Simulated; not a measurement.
MnF2 (model structure): absorbance of the free sheet against photon energy.

Method: DFT, PBEsol, plane-wave PAW, default files, scalar-relativistic, independent-particle optical response without local fields. Run with response mesh 18×18×1, line width 0.15 eV, cutoff 420 eV, Gaussian occupations, smearing width 0.02 eV, geometry relaxed, collinear spin, starting moments 4 0 0 μB. The run is spin-polarised, with a total moment of 5.00 μB a cell (absolute 5.00). Values taken over the cell's volume include its vacuum. The program's warnings: optics gap not shown off mesh. Excitons and phonon-assisted transitions are missing, and so are local fields; PBEsol gaps are as a rule too small, which pulls the onset down and the polarisability up.

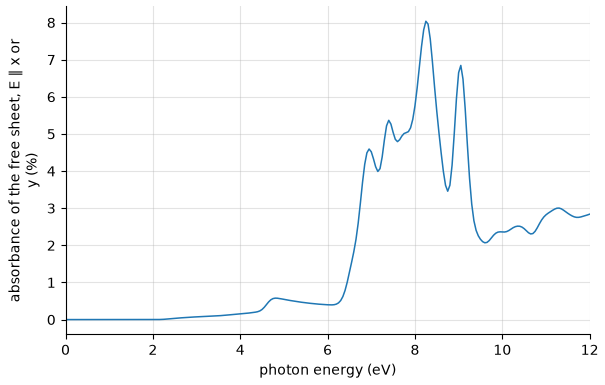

Absorbance of the free sheet, E ∥ x or y, plotted against photon energy.

Q: What are the main numbers here, and why do they look so?

Light drives vertical transitions, so the absorption sets in only above the least direct gap, 2.23 eV, apart from the broadening. Distinct peaks of the absorbance of the free sheet, E ∥ x or y stand at 8.25 and 9.05 eV; the one at 8.25 eV is strongest. It passes 3 % of its top at 4.5 eV.

The run (SCF and optical response, PBEsol, spin-polarised, MnF2, 3 atoms, k-mesh 9×9×1, cutoff 420 eV, dense mesh 18×18×1) took 11 s on 4 threads of AMD EPYC 9R45 (Zen 5), shared host.

[Hosts, paths, dates, database ids (printed as entryN), source tags and the programs' standing remarks are cut or masked in the printed files.]
